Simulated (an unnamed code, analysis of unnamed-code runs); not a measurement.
# How often does S try the jump in SrAl2S4 (Cccm)?, part 2 of 2

Aim: the prefactor of a hop in SrAl2S4 (Cccm) (V_S hop (3.3 Å), charge 0) from the modes of the moving atom at the start and at the top of a path found beforehand. Model: a cell of 56 host atoms with 1 S taken out.

unnamed code; plane-wave PAW DFT, PBEsol; finite-difference force constants of the moving atom alone.

So far. Step 2 (Vibrations of the moving atom at the start point): The three modes are 186, 263 and 319 cm⁻¹: all real, a minimum for this atom with the others held.

## 3. Vibrations of the moving atom at the top of the path

The same at the top, where the mode along the path should be imaginary.

q0.top.modes/input.yaml reads:

```yaml
crystal:
  lattice:
    - [0.0, 10.36681709, 10.41477452]
    - [5.91708563, 0.0, 10.41477452]
    - [5.91708563, 10.36681709, 0.0]
  atoms:
    - { symbol: Sr, position: [0.37159647, 0.87131998, 0.12890795] }
    - { symbol: Sr, position: [0.38604176, 0.88565563, 0.61432406] }
[... 3 atom lines left out ...]
    - { symbol: Sr, position: [0.11423792, 0.61431782, 0.88662202] }
[... 2 atom lines left out ...]
    - { symbol: Al, position: [0.1256285, 0.87414771, 0.10390492] }
    - { symbol: Al, position: [0.13122499, 0.86847373, 0.63392347] }
[... 2 atom lines left out ...]
    - { symbol: Al, position: [0.37474612, 0.62570413, 0.39708885] }
    - { symbol: Al, position: [0.36926414, 0.63128763, 0.86671819] }
[... 1 atom line left out ...]
    - { symbol: Al, position: [0.87996315, 0.12016777, 0.88037944] }
[... 12 atom lines left out ...]
    - { symbol: S, position: [0.25036179, 0.74976093, 0.75027057] }
[... 15 atom lines left out ...]
    - { symbol: S, position: [0.08161451, 0.08465962, 0.66815071] }
[... 1 atom line left out ...]
    - { symbol: S, position: [0.58568559, 0.58114079, 0.66499934] }
[... 5 atom lines left out ...]
    - { symbol: S, position: [0.41887041, 0.41506405, 0.83267925] }
[... 1 atom line left out ...]
    - { symbol: S, position: [0.91483836, 0.91863568, 0.83578652] }
  symmetry: { detect: false }
basis:
  ecutwfc: 420
  xc_grid: 2
hamiltonian:
  xc: pbesol
kpoints:
  mp_grid: { grid: [1, 1, 1], shift: [0.25, 0.25, 0.25] }
scf:
  occupations: { method: fixed }
  max_iter: 120
phonons:
  supercell: [1, 1, 1]
  displaced_sites: [28]
  amplitude: 0.02
```

The run is started by

```bash
dft run input.yaml --threads 4 --pin off --max-ram 7536MiB --backend cpu --events-out ev --progress --plain --runs-dir out
```

Numbers of over 12 decimals in the logs are rounded to 6 here.

Output:

```text
[...]
Crystal: 55 atoms, lattice volume = 1277.713 Å³
Basis set: ecut = 420 eV, 24919 PW (Γ), exchange–correlation on 200×162×160 points (8 copies of the dense FFT grid, shifted against one another)
Bands: 212, of which v1, the nominal top of the filled ones, is band 157 counted from 1 (156 counted from 0)
Symmetry: 1 space group operations
k-points: 1
[...]
SCF iter   1: F=—  HF=-63839.075912 eV  |F-HF|=—  |Δ(HF+E_count)|=         —  Δρ=4.11e-3  dr2=3.87e-1  ethr=1.77e-3  ⟨swp⟩=5.0  Hψ=799  notcnv=0  defer=53
[...]
SCF iter  11: F=-63838.973533 eV  HF=-63838.973533 eV  |F-HF|=4.73e-10  |Δ(HF+E_count)|=   6.80e-9  Δρ=1.08e-7  dr2=3.43e-10  ethr=1.00e-12  ⟨swp⟩=21.0  Hψ=1815  notcnv=0
SCF 1 converged in 11 iterations: F = -63838.973533 eV  dr2 = 3.43e-10
[...]
SCF iter   8: F=-63838.973681 eV  HF=-63838.973681 eV  |F-HF|=1.46e-11  |Δ(HF+E_count)|=  8.44e-10  Δρ=6.03e-8  dr2=9.33e-11  ethr=1.00e-12  ⟨swp⟩=5.0  Hψ=776  notcnv=0
SCF 2 converged in 8 iterations: F = -63838.973681 eV  dr2 = 9.33e-11
[...]
SCF iter   7: F=-63838.973606 eV  HF=-63838.973606 eV  |F-HF|=1.46e-11  |Δ(HF+E_count)|=  2.91e-11  Δρ=1.39e-8  dr2=5.71e-12  ethr=1.00e-12  ⟨swp⟩=4.0  Hψ=523  notcnv=0
SCF 3 converged in 7 iterations: F = -63838.973606 eV  dr2 = 5.71e-12
[...]
SCF iter   9: F=-63838.972507 eV  HF=-63838.972507 eV  |F-HF|=2.18e-11  |Δ(HF+E_count)|=  4.00e-10  Δρ=4.13e-8  dr2=5.35e-11  ethr=1.00e-12  ⟨swp⟩=5.0  Hψ=683  notcnv=0
SCF 4 converged in 9 iterations: F = -63838.972507 eV  dr2 = 5.35e-11
[...]
SCF iter   6: F=-63838.972525 eV  HF=-63838.972525 eV  |F-HF|=7.28e-12  |Δ(HF+E_count)|=  6.55e-11  Δρ=3.94e-8  dr2=7.26e-11  ethr=1.00e-12  ⟨swp⟩=3.0  Hψ=640  notcnv=0
SCF 5 converged in 6 iterations: F = -63838.972525 eV  dr2 = 7.26e-11
[...]
SCF iter   9: F=-63838.971573 eV  HF=-63838.971573 eV  |F-HF|=3.64e-11  |Δ(HF+E_count)|=  4.00e-10  Δρ=3.19e-8  dr2=2.46e-11  ethr=1.00e-12  ⟨swp⟩=5.0  Hψ=725  notcnv=0
SCF 6 converged in 9 iterations: F = -63838.971573 eV  dr2 = 2.46e-11
[...]
SCF iter   6: F=-63838.971566 eV  HF=-63838.971566 eV  |F-HF|=6.55e-11  |Δ(HF+E_count)|=  2.91e-11  Δρ=3.64e-8  dr2=7.93e-11  ethr=1.00e-12  ⟨swp⟩=5.0  Hψ=597  notcnv=0
SCF 7 converged in 6 iterations: F = -63838.971566 eV  dr2 = 7.93e-11
SCF converged after 11 iterations
Free energy (F): -63838.973533 eV
[...]
Internal energy: -63838.973533 eV  (E = F + TS)
E sigma→0 (E₀):  -63838.973533 eV
Fermi energy:    5.779581 eV
[...]
--- Forces (eV/Å), atoms counted from 1 ---
  atom   1  Sr     0.00090145    -0.00148950     0.00551935
  atom   2  Sr    -0.00088283     0.00046883    -0.00494553
  [... 3 atoms left out ...]
  atom   6  Sr    -0.00143592     0.00032302     0.00495740
  [... 3 atoms left out ...]
  atom  10  Al     0.00585277     0.00062535     0.00017079
  [... 2 atoms left out ...]
  atom  13  Al    -0.00004562    -0.00257538     0.00002088
  atom  14  Al    -0.00382553     0.00154073     0.00003051
  [... 14 atoms left out ...]
  atom  29  S      0.00188230    -0.00044936     0.00017519
  [... 15 atoms left out ...]
  atom  45  S     -0.00019609    -0.00013884     0.00559440
  [... 1 atom left out ...]
  atom  47  S      0.00077128    -0.00122186     0.00365759
  [... 5 atoms left out ...]
  atom  53  S      0.00107579    -0.00108743    -0.00399136
  [... 1 atom left out ...]
  atom  55  S     -0.00033183    -0.00014696    -0.00603640
  max |Σ_I F_I| component: 8.09e-7 eV/Å
--- Band table (eV) ---
[...]
transpose residual: 8.5e-5 eV/Å²
[...]
frequencies among the named sites at Γ of the cell (cm⁻¹): -162.72 254.84 288.62
  unstable modes among the named sites: 1
  frequencies as built, with no sum rule (cm⁻¹): -162.72 254.84 288.62
  zero-point energy: 0.033690 eV/cell   skipped modes (ω ≤ 0): 1, of them read as no rigid motion or as one in doubt: 1 (1.000e0 modes/cell left out, lowest -162.72 cm⁻¹)
[...]
```

Run time: 2.4 min. Hardware: 4 threads of Arm Neoverse N1, shared host; peak memory 1.8 GiB; 9.4 min of CPU time.

This step gave:

- free energy: -63838.9735 eV
- frequencies of moving atom: -162.7, 254.8, 288.6 cm⁻¹ (negative: imaginary)

The three modes are 163i, 255 and 289 cm⁻¹: one imaginary, a saddle of first order for this atom with the others held.

## 4. Attempt frequency and hop rate

Analysis of the runs above: harmonic transition-state theory from the moving atom's modes alone (Vineyard), PBEsol.

It gives:

| Item | Value |
| --- | --- |
| attempt frequency | 6.378 THz |

Table of hop rate by temperature:

```
temperature (K)  hop rate (1/s)
            200         9.8e-47
            300         4.0e-27
            400         2.5e-17
            600          1.6e-7
            800          0.0126
           1000            11.0
```

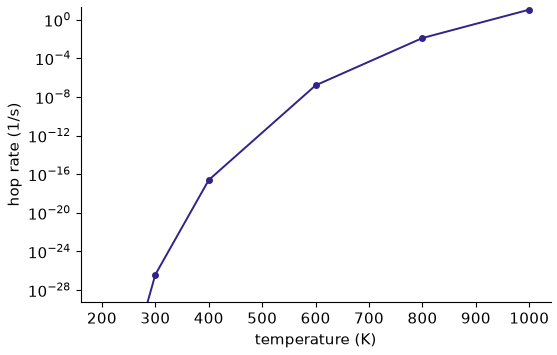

Hop rate against temperature.

## 5. What came out

- attempt frequency (attempt frequency and hop rate): 6.38 THz

The attempt frequency, the product of the three frequencies at the start over that of the two real ones at the top (Vineyard), is 6.4 THz. With the barrier of 2.33 eV it gives 1.6e-07 hops a second at 600 K along this one path; equivalent neighbouring sites multiply that. The host's atoms were held, though they move along the path too, so the prefactor is rough. Keep in mind: one k-point off the zone centre stands for the whole zone.

[Logs are printed without paths, hosts, clocks, repeated set-up lines and the standing remarks that a program may print on its own settings, such as how far it seeks lower states.]

[Hosts, paths, dates, database ids (printed as entryN), source tags and the programs' standing remarks are cut or masked in the printed files.]
